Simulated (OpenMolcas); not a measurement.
**Multiconfigurational calculation for Ni³⁺**

System: Ni³⁺, among 6 point charges of −2.2 e at 1.82 Å, trigonal antiprism (D3d), axial distortion 1.06, whose field is part of the energies.
Method: state-averaged CASSCF, active space 7 electrons in the shell 3d, basis ANO-RCC-VTZP, DKH2 scalar Hamiltonian, spin-orbit coupling by RASSI with atomic mean-field integrals (OpenMolcas).

## Log (extracts)
```
--- SEWARD ---
Basis set label: NI.ANO-RCC...6S5P3D2F1G.

      Electronic valence basis set:
      ------------------
      Associated Effective Charge  28.000000 au
      Associated Actual Charge     28.000000 au
      Nuclear Model: Point charge

      Shell  nPrim  nBasis  Cartesian Spherical Contaminant
         s      21       6        X
         p      15       5        X
         d      10       3                 X
         f       6       2                 X
         g       4       1                 X
                  Relativistic Douglas-Kroll-Hess integrals:
                    - DKH order of Hamiltonian: 2
                    - DKH order of Properties : 0
                  Atomic mean-field integrals
--- RASSCF ---
Wave function specifications:
      -----------------------------

      Number of closed shell electrons          18
      Number of electrons in active shells       7
      Max number of holes in RAS1 space          0
      Max nr of electrons in RAS3 space          0
      Number of inactive orbitals                9
      Number of active orbitals                  5
      Number of secondary orbitals              45
      Spin quantum number                      1.5
      State symmetry                             1
Orbital specifications:
      -----------------------

      Symmetry species                           1   2
                                                ag  au
      Frozen orbitals                            0   0
      Inactive orbitals                          3   6
      Active orbitals                            5   0
      RAS1 orbitals                              0   0
      RAS2 orbitals                              5   0
      RAS3 orbitals                              0   0
      Secondary orbitals                        22  23
      Deleted orbitals                           0   0
      Number of basis functions                 30  29
      Number of CSFs                            10
      Number of root(s) required                10
      Iter CI   SX   CI       RASSCF       Energy    max ROT     max BLB   max BLB  Level Ln srch  Step   QN
          iter iter root      energy       change     param      element    value   shift minimum  type update
 Nr of preliminary CI iterations:   1
      Total energies have been shifted. Add                -1000.00 au
        1   1   10    0  -528.06136674    0.00E+00  -1.68E-01*   7  15 1  6.23E-01*  0.00   0.00    SX    NO
        2   1   12    0  -528.40600561   -3.45E-01* -6.11E-02    6  12 2  4.11E-01*  0.00   0.00    SX    NO
        3   1   11    0  -528.46000928   -5.40E-02* -5.79E-02    4  10 2 -2.26E-01*  0.00   0.00    SX    NO
        4   1   12    0  -528.48087178   -2.09E-02*  4.19E-02    6  12 2  1.70E-01*  0.00   0.00    SX    NO
        5   1   11    0  -528.48980510   -8.93E-03*  1.66E-02    6  12 2 -1.23E-01*  0.00   0.57    LS   YES
        6   1   10    0  -528.50134364   -1.15E-02* -2.47E-03    6  14 1  7.85E-03*  0.00   1.08    QN   YES
        7   1    7    0  -528.50142134   -7.77E-05* -6.12E-05    6  12 2  4.81E-04*  0.00   0.97    QN   YES
        8   1    5    0  -528.50142150   -1.56E-07* -5.48E-06    6  12 2  6.22E-05   0.00   1.07    QN   YES
        9   1    4    0  -528.50142150   -2.08E-09  -1.18E-06    3  11 1 -3.35E-06   0.00   1.07    QN   YES
      Convergence after  9 iterations
       10   1    4    0  -528.50142150   -1.55E-11  -1.18E-06    8  13 1  1.30E-07   0.00   1.07    QN   YES
      Natural orbitals and occupation numbers for root  1
      sym 1:   1.940803   1.059197   1.940803   1.059197   1.000000
      Natural orbitals and occupation numbers for root  2
      sym 1:   1.059196   1.059196   1.940804   1.940804   1.000000
      Natural orbitals and occupation numbers for root  3
      sym 1:   1.999994   1.000006   1.000000   1.999994   1.000006
::    RASSCF root number  1 Total energy:  -1528.54313776
::    RASSCF root number  2 Total energy:  -1528.54313775
::    RASSCF root number  3 Total energy:  -1528.54281416
::    RASSCF root number  4 Total energy:  -1528.52890044
::    RASSCF root number  5 Total energy:  -1528.52890043
::    RASSCF root number  6 Total energy:  -1528.52362734
::    RASSCF root number  7 Total energy:  -1528.50857015
::    RASSCF root number  8 Total energy:  -1528.43696395
::    RASSCF root number  9 Total energy:  -1528.43696395
::    RASSCF root number 10 Total energy:  -1528.42119904
--- RASSCF ---
Wave function specifications:
      -----------------------------

      Number of closed shell electrons          18
      Number of electrons in active shells       7
      Max number of holes in RAS1 space          0
      Max nr of electrons in RAS3 space          0
      Number of inactive orbitals                9
      Number of active orbitals                  5
      Number of secondary orbitals              45
      Spin quantum number                      0.5
      State symmetry                             1
Orbital specifications:
      -----------------------

      Symmetry species                           1   2
                                                ag  au
      Frozen orbitals                            0   0
      Inactive orbitals                          3   6
      Active orbitals                            5   0
      RAS1 orbitals                              0   0
      RAS2 orbitals                              5   0
      RAS3 orbitals                              0   0
      Secondary orbitals                        22  23
      Deleted orbitals                           0   0
      Number of basis functions                 30  29
      Number of CSFs                            40
      Number of root(s) required                40
      Iter CI   SX   CI       RASSCF       Energy    max ROT     max BLB   max BLB  Level Ln srch  Step   QN
          iter iter root      energy       change     param      element    value   shift minimum  type update
 Nr of preliminary CI iterations:   1
      Total energies have been shifted. Add                -1000.00 au
        1   1    8    0  -528.35931332    0.00E+00  -7.17E-03    6  14 1 -1.59E-02*  0.00   0.00    SX    NO
        2   1   10    0  -528.35958802   -2.75E-04*  2.90E-03    4  12 2 -1.35E-02*  0.00   0.00    SX    NO
        3   1   10    0  -528.35963245   -4.44E-05* -2.35E-03    4  12 2  8.42E-03*  0.00   0.00    SX    NO
        4   1   10    0  -528.35965656   -2.41E-05*  1.77E-03    4  12 2 -6.75E-03*  0.00   0.00    SX    NO
        5   1    9    0  -528.35967072   -1.42E-05* -7.63E-04    4  12 2  5.11E-03*  0.00   0.57    LS   YES
        6   1    5    0  -528.35969059   -1.99E-05*  4.03E-06    6  19 1  2.21E-05   0.00   1.00    QN   YES
        7   1    4    0  -528.35969059   -8.35E-10   6.18E-07    3  11 1  5.16E-06   0.00   1.13    QN   YES
      Convergence after  7 iterations
        8   1    4    0  -528.35969059   -1.71E-11   6.18E-07    4  12 2 -2.87E-07   0.00   1.13    QN   YES
      Natural orbitals and occupation numbers for root  1
      sym 1:   1.787519   0.407865   1.847416   1.864688   1.092512
      Natural orbitals and occupation numbers for root  2
      sym 1:   1.876250   0.409062   1.806988   1.817825   1.089875
      Natural orbitals and occupation numbers for root  3
      sym 1:   1.492222   1.048633   1.692076   1.482035   1.285033
::    RASSCF root number  1 Total energy:  -1528.44540406
::    RASSCF root number  2 Total energy:  -1528.44540404
::    RASSCF root number  3 Total energy:  -1528.43792610
::    RASSCF root number  4 Total energy:  -1528.43792609
::    RASSCF root number  5 Total energy:  -1528.43693140
::    RASSCF root number  6 Total energy:  -1528.43580905
::    RASSCF root number  7 Total energy:  -1528.43544364
::    RASSCF root number  8 Total energy:  -1528.43544364
::    RASSCF root number  9 Total energy:  -1528.42893968
::    RASSCF root number 10 Total energy:  -1528.41048164
::    RASSCF root number 11 Total energy:  -1528.41048163
::    RASSCF root number 12 Total energy:  -1528.40796381
::    RASSCF root number 13 Total energy:  -1528.40710595
::    RASSCF root number 14 Total energy:  -1528.40710593
::    RASSCF root number 15 Total energy:  -1528.40019584
::    RASSCF root number 16 Total energy:  -1528.39882152
::    RASSCF root number 17 Total energy:  -1528.39598476
::    RASSCF root number 18 Total energy:  -1528.39598476
::    RASSCF root number 19 Total energy:  -1528.39477902
::    RASSCF root number 20 Total energy:  -1528.39477902
::    RASSCF root number 21 Total energy:  -1528.38767832
::    RASSCF root number 22 Total energy:  -1528.38767832
::    RASSCF root number 23 Total energy:  -1528.38522344
::    RASSCF root number 24 Total energy:  -1528.38369060
::    RASSCF root number 25 Total energy:  -1528.38369060
::    RASSCF root number 26 Total energy:  -1528.38284438
::    RASSCF root number 27 Total energy:  -1528.37904945
::    RASSCF root number 28 Total energy:  -1528.37904945
::    RASSCF root number 29 Total energy:  -1528.30504585
::    RASSCF root number 30 Total energy:  -1528.30454288
--- RASSI ---
SPIN-FREE ENERGIES:
  (Shifted by EMIN (a.u.) =      -1528.5431377629)

 SF State       Relative EMIN(au)   Rel lowest level(eV)    D:o, cm**(-1)      L_eff

     1             0.0000000000        0.0000000000              0.0000         3.0
     2             0.0000000094        0.0000002557              0.0021         3.0
     3             0.0003235992        0.0088055819             71.0218         3.0
     4             0.0142373227        0.3874172870           3124.7312         3.0
     5             0.0142373360        0.3874176497           3124.7341         3.0
     6             0.0195104238        0.5309056769           4282.0431         3.0
     7             0.0345676116        0.9406326295           7586.7138         3.0
    11             0.0977337023        2.6594695223          21450.0683         4.0
    12             0.0977337184        2.6594699599          21450.0718         4.0
    13             0.1052116658        2.8629552762          23091.2916         4.0
    14             0.1052116704        2.8629554006          23091.2926         4.0
     8             0.1061738144        2.8891366725          23302.4588         1.0
     9             0.1061738154        2.8891366989          23302.4590         1.0
    15             0.1062063612        2.8900223177          23309.6020         4.1
    16             0.1073287149        2.9205631153          23555.9301         4.0
    17             0.1076941198        2.9305062898          23636.1272         4.1
    18             0.1076941249        2.9305064301          23636.1284         4.1
    19             0.1141980804        3.1074880731          25063.5816         4.0
    10             0.1219387218        3.3181216578          26762.4560         1.0
    20             0.1326561236        3.6097570174          29114.6538         4.1
    21             0.1326561370        3.6097573822          29114.6568         4.1
    22             0.1351739542        3.6782706776          29667.2538         2.7
    23             0.1360318146        3.7016142492          29855.5324         4.1
    24             0.1360318304        3.7016146780          29855.5358         4.1
    25             0.1429419198        3.8896477916          31372.1252         4.3
    26             0.1443162402        3.9270449527          31673.7536         4.7
    27             0.1471530023        4.0042371832          32296.3509         4.5
    28             0.1471530044        4.0042372396          32296.3514         4.5
    29             0.1483587444        4.0370470972          32560.9807         4.3
    30             0.1483587452        4.0370471190          32560.9809         4.3
    31             0.1554594388        4.2302668336          34119.4030         4.3
    32             0.1554594473        4.2302670663          34119.4049         4.3
    33             0.1579143232        4.2970676432          34658.1879         3.1
    34             0.1594471627        4.3387783300          34994.6073         2.5
    35             0.1594471627        4.3387783300          34994.6073         2.5
    36             0.1602933796        4.3618050643          35180.3304         4.5
    37             0.1640883118        4.4650704299          36013.2217         2.8
    38             0.1640883153        4.4650705262          36013.2225         2.8
    39             0.2380919079        6.4788108691          52255.1337         3.0
    40             0.2385948867        6.4924976195          52365.5248         3.0
Eigenvalues of complex Hamiltonian:
   -----------------------------------
  (Shifted by EMIN (a.u.) =      -1528.5431377629)

 SO State       Relative EMIN(au)   Rel lowest level(eV)    D:o, cm**(-1)     J-value

     1            -0.0044385456        0.0000000000              0.0000         3.7
     2            -0.0044385456        0.0000000000              0.0000         3.7
     3            -0.0026501446        0.0486648710            392.5087         3.6
     4            -0.0026501446        0.0486648710            392.5087         3.6
     5            -0.0022256179        0.0602168305            485.6815         3.2
     6            -0.0022256179        0.0602168305            485.6815         3.2
     7             0.0003919820        0.1314453518           1060.1783         3.2
     8             0.0003919820        0.1314453518           1060.1783         3.2
     9             0.0013616503        0.1578313720           1272.9959         2.5
    10             0.0013616503        0.1578313720           1272.9959         2.5
    11             0.0024403403        0.1871840203           1509.7409         2.2
    12             0.0024403403        0.1871840203           1509.7409         2.2
    13             0.0139693533        0.5009044476           4040.0668         3.1
    14             0.0139693533        0.5009044476           4040.0668         3.1
    15             0.0142664266        0.5089882228           4105.2669         3.1
    16             0.0142664266        0.5089882228           4105.2669         3.1
    17             0.0146136289        0.5184360783           4181.4690         2.9
    18             0.0146136289        0.5184360783           4181.4690         2.9
    19             0.0153304973        0.5379430633           4338.8034         2.5
    20             0.0153304973        0.5379430633           4338.8034         2.5
    21             0.0190995358        0.6405038249           5166.0117         1.7
    22             0.0190995358        0.6405038249           5166.0117         1.7
    23             0.0198454542        0.6608012992           5329.7219         1.8
    24             0.0198454542        0.6608012992           5329.7219         1.8
    25             0.0351781508        1.0780252276           8694.8598         2.4
    26             0.0351781508        1.0780252276           8694.8598         2.4
    27             0.0355485015        1.0881029838           8776.1424         2.2
    28             0.0355485015        1.0881029838           8776.1424         2.2
    29             0.0961123729        2.7361298793          22068.3758         3.0
    30             0.0961123729        2.7361298793          22068.3758         3.0
    31             0.0972604312        2.7673701372          22320.3454         3.5
    32             0.0972604312        2.7673701372          22320.3454         3.5
    33             0.1034627715        2.9361444158          23681.6018         2.9
    34             0.1034627715        2.9361444158          23681.6018         2.9
    35             0.1037054528        2.9427481101          23734.8642         3.6
    36             0.1037054528        2.9427481101          23734.8642         3.6
    37             0.1043381282        2.9599640847          23873.7204         1.4
    38             0.1043381282        2.9599640847          23873.7204         1.4
    39             0.1050074365        2.9781768911          24020.6166         1.8
    40             0.1050074365        2.9781768911          24020.6166         1.8
    41             0.1056493011        2.9956429167          24161.4896         1.7
Weights of the five most important spin-orbit-free states for each spin-orbit state.

 SO State  Total energy (au)           Spin-free states, spin, and weights
 -------------------------------------------------------------------------------------------------------
    1        -0.004439       3 1.5  0.3620    1 1.5  0.3126    2 1.5  0.3126    4 1.5  0.0047    5 1.5  0.0047
    2        -0.004439       3 1.5  0.3620    1 1.5  0.3126    2 1.5  0.3126    4 1.5  0.0047    5 1.5  0.0047
    3        -0.002650       3 1.5  0.4890    1 1.5  0.2342    2 1.5  0.2342    4 1.5  0.0177    5 1.5  0.0177
    4        -0.002650       3 1.5  0.4890    1 1.5  0.2342    2 1.5  0.2342    4 1.5  0.0177    5 1.5  0.0177
    5        -0.002226       2 1.5  0.4685    1 1.5  0.4685    5 1.5  0.0192    4 1.5  0.0192    3 1.5  0.0128
    6        -0.002226       2 1.5  0.4685    1 1.5  0.4685    5 1.5  0.0192    4 1.5  0.0192    3 1.5  0.0128
    7         0.000392       2 1.5  0.4065    1 1.5  0.4065    3 1.5  0.0962    4 1.5  0.0441    5 1.5  0.0441
    8         0.000392       2 1.5  0.4065    1 1.5  0.4065    3 1.5  0.0962    4 1.5  0.0441    5 1.5  0.0441
    9         0.001362       3 1.5  0.4665    2 1.5  0.2325    1 1.5  0.2325    6 1.5  0.0348    5 1.5  0.0154
   10         0.001362       3 1.5  0.4665    2 1.5  0.2325    1 1.5  0.2325    6 1.5  0.0348    5 1.5  0.0154
   11         0.002440       3 1.5  0.4931    2 1.5  0.2391    1 1.5  0.2391    4 1.5  0.0120    5 1.5  0.0120
   12         0.002440       3 1.5  0.4931    2 1.5  0.2391    1 1.5  0.2391    4 1.5  0.0120    5 1.5  0.0120
```

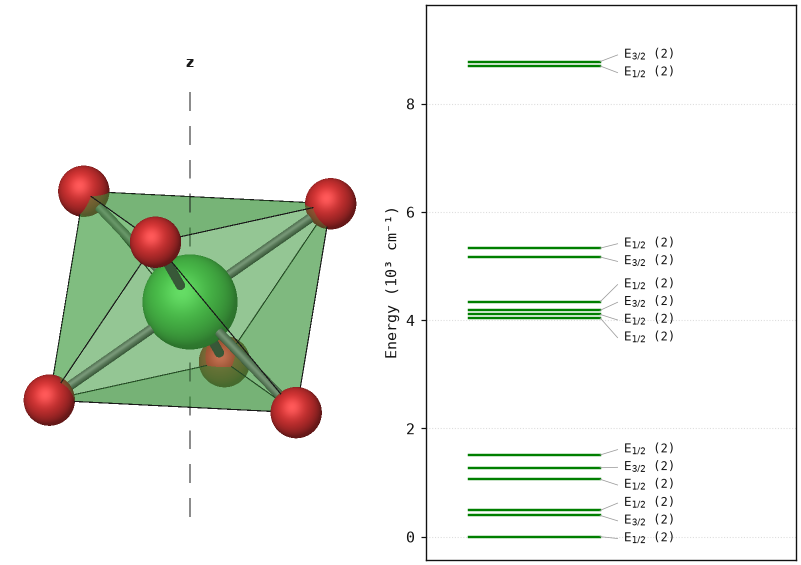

**Figure 1.** Ni³⁺ (3d⁷) among 6 point charges of −2.2 e at 1.82 Å, arranged as: trigonal antiprism (D3d), axial distortion 1.06, with its levels. Labels give the representation in O, Td, D4 or D3 as the site allows (double group for half-integer spin) where it could be assigned and, in brackets, the degeneracy; spin-free states, where drawn, share the zero of the spin-orbit levels. The ground level is E₁/₂, a Kramers doublet, 100 % from states of spin multiplicity 4. Its principal g values are 3.28, 5.37 and 5.37. The next level lies at 393 cm⁻¹ (E₃/₂).

## The input
```
&GATEWAY
Coord
1

Ni 0.0 0.0 0.0
Basis=ANO-RCC-VTZP
Group=XYZ
NoMove
AngMom=0.0 0.0 0.0
AMFI
XField
3 Angstrom 0
0.000000 1.543780 0.963921 -2.200000
1.336953 -0.771890 0.963921 -2.200000
1.336953 0.771890 -0.963921 -2.200000
&SEWARD
&RASSCF
FileOrb=start.orb
Symmetry=1
Spin=4
nActEl=7 0 0
Inactive=3 6
Ras2=5 0
CIRoot=10 10 1
SDav=10
CIMx=300
Iter=120 100
PrWF=0.3
OrbListing=Nothing
MaxOrb=0
SupSym
1
15 4 5 6 7 8 12 13 14 15 16 17 18 19 20 21
0
>>> COPY $Project.JobIph JOB001
&RASSCF
FileOrb=start.orb
Symmetry=1
Spin=2
nActEl=7 0 0
Inactive=3 6
Ras2=5 0
CIRoot=40 40 1
SDav=40
CIMx=300
Iter=120 100
PrWF=0.3
OrbListing=Nothing
MaxOrb=0
SupSym
1
15 4 5 6 7 8 12 13 14 15 16 17 18 19 20 21
0
>>> COPY $Project.JobIph JOB002
&RASSI
NrOfJobIphs=2 10 40
1 2 3 4 5 6 7 8 9 10
1 2 3 4 5 6 7 8 9 10 11 12 13 14 15 16 17 18 19 20 21 22 23 24 25 26 27
28 29 30 31 32 33 34 35 36 37 38 39 40
IphNames
JOB001
JOB002
EJob
SpinOrbit
DIPRint=1.0
SOCoupling=1000.0
Subsets=2
Property=9
'ANGMOM' 1 'ANGMOM' 2 'ANGMOM' 3 'MLTPL  1' 1 'MLTPL  1' 2 'MLTPL  1' 3
'AMFI' 1 'AMFI' 2 'AMFI' 3
SOProperty=3
'ANGMOM' 1 'ANGMOM' 2 'ANGMOM' 3
```

The file start.orb holds starting orbitals from an earlier step. A driver script formed the levels outside the program, from RASSI's spin-orbit matrix and the active-space energies, averaged over the components of each term or state.

Run as:
```bash
OMP_NUM_THREADS=1 MOLCAS_MEM=1689 MOLCAS_PROJECT=a pymolcas a.inp > a.log  # once for each step of the input, in one work folder
```

## Key numbers

- outcome: converged
- energy of the lowest spin-free term: −1528.54314 hartree
- energy of the lowest spin-orbit level: −1528.54758 hartree
- largest spread among components of a term: 0.0 cm⁻¹
- hardware: 1 thread of Intel Xeon (Sapphire Rapids), 288 GiB of memory available, shared host
- wall time: 17 s

## Remarks

Without dynamic correlation the splittings between terms come out too large, often by 20 to 50 %. To bear in mind: point charges lack covalency, field too small at true ligand charges; small active space favours high spin, ground spin may be wrong.
